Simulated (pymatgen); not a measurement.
# Neutron powder lines of LaMnO₃

LaMnO₃ (space group R3̄c, No. 167); a = 5.501 Å and c = 13.276 Å. What is shown is a simulation from the crystal structure: neutrons of 2.41 Å, from 5° to 150°, kinematic theory, B factors of 0.7 to 0.9 Å². Lines under 1 % of the strongest are left out.

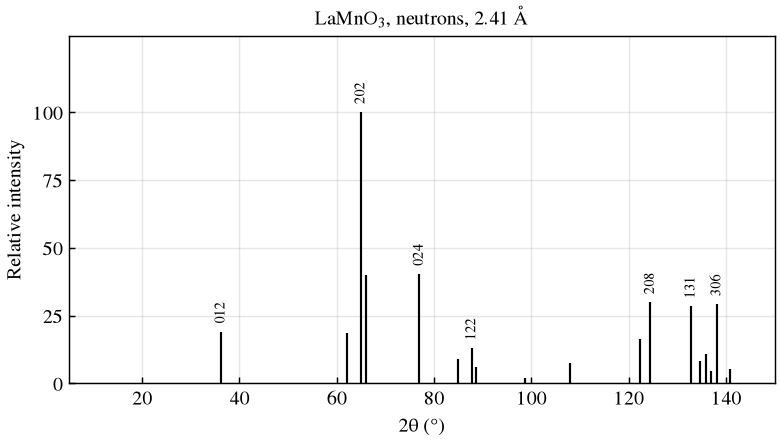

(202) dominates at 2θ = 65.02° (d = 2.242 Å). The next strongest, (024) at 77.03°, reaches 40 % of it. The first line, (012) at 36.28°, comes from the widest-spaced planes that reflect noticeably, 3.870 Å apart.

Measured cost: 1.2 s on 1 thread of Arm Neoverse V2, shared host (pymatgen, neutron powder pattern, LaMnO3).
